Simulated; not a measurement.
# BH4NOSi: single points with varied inputs, part 2 of 2

Gaussian basis; the settings change from run to run.

### 7 SPW92/aug-cc-pVTZ

This run has atoms shaken by 0.15 Å, the search for lower states set to light.

File in.yaml:

```yaml
crystal:
  periodic: [false, false, false]
  atoms:
    - {symbol: O, position_ang: [-0.836724, 1.212071, -1.577973]}
    - {symbol: Si, position_ang: [0.164785, 0.673260, -0.093806]}
    - {symbol: B, position_ang: [1.490054, -0.905475, 0.472182]}
    - {symbol: N, position_ang: [-0.352862, -1.022785, 0.717398]}
    - {symbol: H, position_ang: [-1.508247, 1.628590, -1.359963]}
    - {symbol: H, position_ang: [-0.010549, 1.488789, 0.797822]}
    - {symbol: H, position_ang: [1.973036, -1.781153, 0.185321]}
    - {symbol: H, position_ang: [-0.582409, -2.099161, 0.976502]}
basis:
  gaussian: {orbitals: aug-cc-pVTZ}
hamiltonian: {xc: {name: SPW92}}
scf: {lower_state_search: light}
output: {forces: true}
```

On the command line:

```console
$ dft run in.yaml --threads 2 --pin off --events-out ev --progress --plain --max-ram 4352MiB
```

Output, shortened:

```text
Functional definition: SPW92
  name "SPW92"
  cite "Dirac, Proc. Camb. Phil. Soc. 26, 376 (1930) doi:10.1017/S0305004100016108"
  cite "Slater, Phys. Rev. 81, 385 (1951) doi:10.1103/PhysRev.81.385"
  cite "Perdew & Wang, Phys. Rev. B 45, 13244 (1992) doi:10.1103/PhysRevB.45.13244"
[...]
1249 factors; their error is unknown
[...]
mean field -12087.01012320 eV, -444.1894291580 hartree, gradient 2.5e-5 eV, S^2 0.000000; 0 other end points of the search recorded, 0 dependent functions left out
[...]
reference -12087.01018029 eV, -444.1894312558 hartree; 19, 19 occupied and 261, 261 virtual orbitals, 1249 factors
Total energy: -12087.01018029 eV, -444.1894312558 hartree
Atom 0 at    -0.836724     1.212071    -1.577973 Å, force    12.983768    -7.918330    -0.808277 eV/Å
Atom 1 at     0.164785     0.673260    -0.093806 Å, force    -0.329394    -8.702102    -6.768935 eV/Å
Atom 2 at     1.490054    -0.905475     0.472182 Å, force    -8.924979     5.678809     0.164282 eV/Å
Atom 3 at    -0.352862    -1.022785     0.717398 Å, force     5.020114    -0.480385    -0.319034 eV/Å
Atom 4 at    -1.508247     1.628590    -1.359963 Å, force   -10.642389     6.720333     3.621330 eV/Å
Atom 5 at    -0.010549     1.488789     0.797822 Å, force    -1.480798     6.066005     6.133331 eV/Å
Atom 6 at     1.973036    -1.781153     0.185321 Å, force     3.051609    -4.540587    -0.965698 eV/Å
Atom 7 at    -0.582409    -2.099161     0.976502 Å, force     0.322069     3.176257    -1.056998 eV/Å
Dipole moment:     0.029851    -0.022060     0.282081 e Å
```

It took 2.8 s on 2 threads of AMD EPYC 7B13, shared host; peak memory 0.37 GiB.

Largest force 15.229 eV/Å, dipole 1.37 D.

### 8 wPBEh/pcseg-2

This run has charge -1, multiplicity 2, restricted open-shell orbitals, high accuracy.

File in.yaml:

```yaml
crystal:
  periodic: [false, false, false]
  atoms:
    - {symbol: O, position_ang: [-0.643433, 1.097178, -1.432590]}
    - {symbol: Si, position_ang: [0.063540, 0.650348, -0.017183]}
    - {symbol: B, position_ang: [1.159990, -0.897331, 0.184688]}
    - {symbol: N, position_ang: [-0.182507, -0.980089, 0.541957]}
    - {symbol: H, position_ang: [-1.337360, 1.756132, -1.382259]}
    - {symbol: H, position_ang: [-0.249128, 1.690466, 0.995960]}
    - {symbol: H, position_ang: [2.068834, -1.662894, 0.164557]}
    - {symbol: H, position_ang: [-0.787936, -1.710909, 0.889071]}
basis:
  gaussian: {orbitals: pcseg-2}
total_charge: -1
magnetization: {spin_polarized: false, initial_magnetization: 1}
hamiltonian: {xc: {name: wPBEh}}
accuracy: high
output: {forces: true}
```

Same command.

Output, shortened:

```text
Functional definition: wPBEh
  name "wPBEh"
  cite "Heyd, Scuseria & Ernzerhof, J. Chem. Phys. 118, 8207 (2003) doi:10.1063/1.1564060"
  cite "Krukau, Vydrov, Izmaylov & Scuseria, J. Chem. Phys. 125, 224106 (2006) doi:10.1063/1.2404663"
  cite "Heyd & Scuseria, J. Chem. Phys. 120, 7274 (2004) doi:10.1063/1.1668634"
  cite "Ernzerhof & Perdew, J. Chem. Phys. 109, 3313 (1998) doi:10.1063/1.476928"
  cite "Perdew, Burke & Ernzerhof, Phys. Rev. Lett. 77, 3865 (1996) doi:10.1103/PhysRevLett.77.3865"
  parent pbe
[...]
3209 factors; integrals over basis functions are off by at most 1.2e-8 eV
103 factors; integrals over basis functions are off by at most 2.1e-9 eV
[...]
mean field -12150.85216294 eV, -446.5355808445 hartree, gradient 7.3e-8 eV, S^2 0.750000; 11 other end points of the search recorded, 0 dependent functions left out
[...]
reference -12150.85216689 eV, -446.5355809897 hartree; 20, 19 occupied and 160, 161 virtual orbitals, 3209 factors
Total energy: -12150.85216689 eV, -446.5355809897 hartree
Atom 0 at    -0.643433     1.097178    -1.432590 Å, force     0.399684    -0.268197    -0.459575 eV/Å
Atom 1 at     0.063540     0.650348    -0.017183 Å, force     0.733355    -0.701760     0.095611 eV/Å
Atom 2 at     1.159990    -0.897331     0.184688 Å, force     1.567974     0.600113    -0.633059 eV/Å
Atom 3 at    -0.182507    -0.980089     0.541957 Å, force    -2.182810    -0.495761     0.704691 eV/Å
Atom 4 at    -1.337360     1.756132    -1.382259 Å, force    -0.674042     0.566569     0.142003 eV/Å
Atom 5 at    -0.249128     1.690466     0.995960 Å, force    -0.113593     0.188231     0.106078 eV/Å
Atom 6 at     2.068834    -1.662894     0.164557 Å, force     0.220513    -0.070351     0.081258 eV/Å
Atom 7 at    -0.787936    -1.710909     0.889071 Å, force     0.048920     0.181156    -0.037006 eV/Å
Dipole moment:    -0.554821     0.111616     0.241407 e Å
```

Wall time 36 s (2 threads of AMD EPYC 7B13, shared host); peak memory 1 GiB.

Largest force 2.347 eV/Å.

### 9 r2SCAN50/def2-mTZVP

This run has charge +1, multiplicity 2, D3(BJ) with three-body dispersion, the search for lower states set to full.

Edit in.yaml of step 8 so:

```diff
@@ -12,7 +12,7 @@
 basis:
-  gaussian: {orbitals: pcseg-2}
-total_charge: -1
-magnetization: {spin_polarized: false, initial_magnetization: 1}
-hamiltonian: {xc: {name: wPBEh}}
-accuracy: high
+  gaussian: {orbitals: def2-mTZVP}
+total_charge: 1
+magnetization: {spin_polarized: true, initial_magnetization: 1}
+hamiltonian: {xc: {name: r2SCAN50}, dispersion: d3bjatm}
+scf: {lower_state_search: full}
 output: {forces: true}
```

Same command.

Output, shortened:

```text
Functional definition: r2SCAN50
  name "r2SCAN50"
  cite "Bursch, Neugebauer, Ehlert & Grimme, J. Chem. Phys. 156, 134105 (2022) doi:10.1063/5.0086040"
  cite "Furness, Kaplan, Ning, Perdew & Sun, J. Phys. Chem. Lett. 11, 8208 (2020) doi:10.1021/acs.jpclett.0c02405"
  cite "Furness, Kaplan, Ning, Perdew & Sun, J. Phys. Chem. Lett. 11, 9248 (2020) doi:10.1021/acs.jpclett.0c03077"
  parent r2scan
[...]
867 factors; integrals over basis functions are off by at most 1.2e-3 eV
[...]
mean field -12144.97605207 eV, -446.3196377531 hartree, gradient 6.9e-5 eV, S^2 0.754480; 8 other end points of the search recorded, 0 dependent functions left out
[...]
reference -12144.97605982 eV, -446.3196380380 hartree; 19, 18 occupied and 77, 78 virtual orbitals, 867 factors
Total energy: -12145.02481104 eV, -446.3214296121 hartree
Atom 0 at    -0.643433     1.097178    -1.432590 Å, force     1.212483    -1.096499     1.712715 eV/Å
Atom 1 at     0.063540     0.650348    -0.017183 Å, force    -5.280123     2.903789    -1.029859 eV/Å
Atom 2 at     1.159990    -0.897331     0.184688 Å, force    -1.315984    -4.803692     1.659556 eV/Å
Atom 3 at    -0.182507    -0.980089     0.541957 Å, force     4.214848     1.990010    -1.525293 eV/Å
Atom 4 at    -1.337360     1.756132    -1.382259 Å, force     0.203566     0.222081    -0.182370 eV/Å
Atom 5 at    -0.249128     1.690466     0.995960 Å, force     0.868176    -0.281833    -0.172632 eV/Å
Atom 6 at     2.068834    -1.662894     0.164557 Å, force     0.316859     0.956632    -0.298263 eV/Å
Atom 7 at    -0.787936    -1.710909     0.889071 Å, force    -0.219824     0.109512    -0.163854 eV/Å
Dipole moment:     0.111892    -0.142076     0.442681 e Å
```

Run time: 20 s. Hardware: 2 threads of AMD EPYC 7B13, shared host; peak memory 0.3 GiB.

Largest force 6.113 eV/Å, ⟨S²⟩ 0.754.

### 10 B97/6-31++G**

Options: charge -1, multiplicity 2, atoms shaken by 0.03 Å, density fitting with cc-pVTZ-jkfit.

File in.yaml:

```yaml
crystal:
  periodic: [false, false, false]
  atoms:
    - {symbol: O, position_ang: [-0.627697, 1.080654, -1.406441]}
    - {symbol: Si, position_ang: [0.100166, 0.659502, 0.040603]}
    - {symbol: B, position_ang: [1.202889, -0.882208, 0.174585]}
    - {symbol: N, position_ang: [-0.219699, -0.932721, 0.577018]}
    - {symbol: H, position_ang: [-1.305340, 1.772269, -1.400734]}
    - {symbol: H, position_ang: [-0.287429, 1.672836, 1.013184]}
    - {symbol: H, position_ang: [2.070941, -1.665173, 0.136888]}
    - {symbol: H, position_ang: [-0.779793, -1.720398, 0.899733]}
basis:
  gaussian: {orbitals: "6-31++G**", fitting: {mean_field: cc-pVTZ-jkfit}}
total_charge: -1
magnetization: {spin_polarized: true, initial_magnetization: 1}
hamiltonian: {xc: {name: B97}}
output: {forces: true}
```

The command is unchanged.

Output, shortened:

```text
Functional definition: B97
  name "B97"
  cite "Becke, J. Chem. Phys. 107, 8554 (1997) doi:10.1063/1.475007"
[...]
      + integral(e_c_pw_opposite_spin*poly(b97_u_opposite, cos0, cos1, cos2))
478 factors; integrals over basis functions are off by at most 2.1e-1 eV
[...]
mean field -12153.72011292 eV, -446.6409760626 hartree, gradient 4.7e-6 eV, S^2 0.750383; 10 other end points of the search recorded, 0 dependent functions left out
[...]
reference -12153.72016566 eV, -446.6409780006 hartree; 20, 19 occupied and 84, 85 virtual orbitals, 478 factors
Total energy: -12153.72016566 eV, -446.6409780006 hartree
Atom 0 at    -0.627697     1.080654    -1.406441 Å, force     0.287197     0.137764    -0.190097 eV/Å
Atom 1 at     0.100166     0.659502     0.040603 Å, force    -0.515492     0.544794    -0.868535 eV/Å
Atom 2 at     1.202889    -0.882208     0.174585 Å, force    -2.275478     0.098178     0.719697 eV/Å
Atom 3 at    -0.219699    -0.932721     0.577018 Å, force     2.371314    -1.327546    -0.212313 eV/Å
Atom 4 at    -1.305340     1.772269    -1.400734 Å, force    -0.133633     0.060944     0.088664 eV/Å
Atom 5 at    -0.287429     1.672836     1.013184 Å, force     0.075165     0.585197     0.466148 eV/Å
Atom 6 at     2.070941    -1.665173     0.136888 Å, force     0.394332    -0.301424    -0.006057 eV/Å
Atom 7 at    -0.779793    -1.720398     0.899733 Å, force    -0.203405     0.202092     0.002492 eV/Å
Dipole moment:     1.066981     0.943354     0.058376 e Å
```

Run time: 19 s. Hardware: 2 threads of AMD EPYC 7B13, shared host; peak memory 0.35 GiB.

Largest force 2.726 eV/Å, ⟨S²⟩ 0.750.

### 11 The runs in one table

```csv
level,charge,multiplicity,geometry,functions,energy (eV),time
PBE0/def2-TZVP,1,2,relaxed,154,-12141.976,5.5 s
B2PLYP/aug-cc-pVTZ,0,1,shaken,280,-12152.761,11 s
SVWN5/aug-cc-pVDZ,0,1,shaken,132,-12080.292,1.3 s
SVWN5/aug-cc-pVDZ,-1,2,relaxed,132,-12090.874,12 s
PBEsol/STO-3G,0,1,relaxed,28,-11967.524,0.5 s
SPW92/aug-cc-pVTZ,0,1,shaken,280,-12087.010,2.8 s
wPBEh/pcseg-2,-1,2,relaxed,180,-12150.852,36 s
r2SCAN50/def2-mTZVP,1,2,relaxed,96,-12145.025,20 s
B97/6-31++G**,-1,2,shaken,104,-12153.720,19 s
```

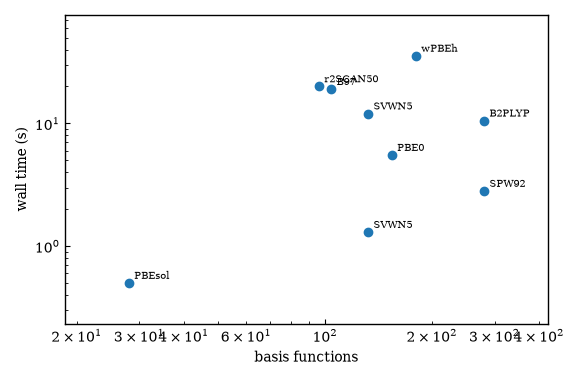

Wall time against the number of basis functions (shared host).

### 12 Outcome

The summary covers parts 1 to 2.

```
quantity                 value
    runs                     9
quickest  PBEsol/STO-3G, 0.5 s
 slowest   wPBEh/pcseg-2, 36 s
```

**Reading.** The runs differ in state or geometry as well as level, so their energies can't be set against each other. wPBEh/pcseg-2 took 71 times as long as PBEsol/STO-3G. The jobs differ in tasks and options as well as level. At the PBE0-D4/def2-TZVP geometry and in the same state, runs without warnings or point charges leave forces up to 4.17 eV/Å (PBEsol/STO-3G), against 57.3 eV/Å where the atoms were moved.
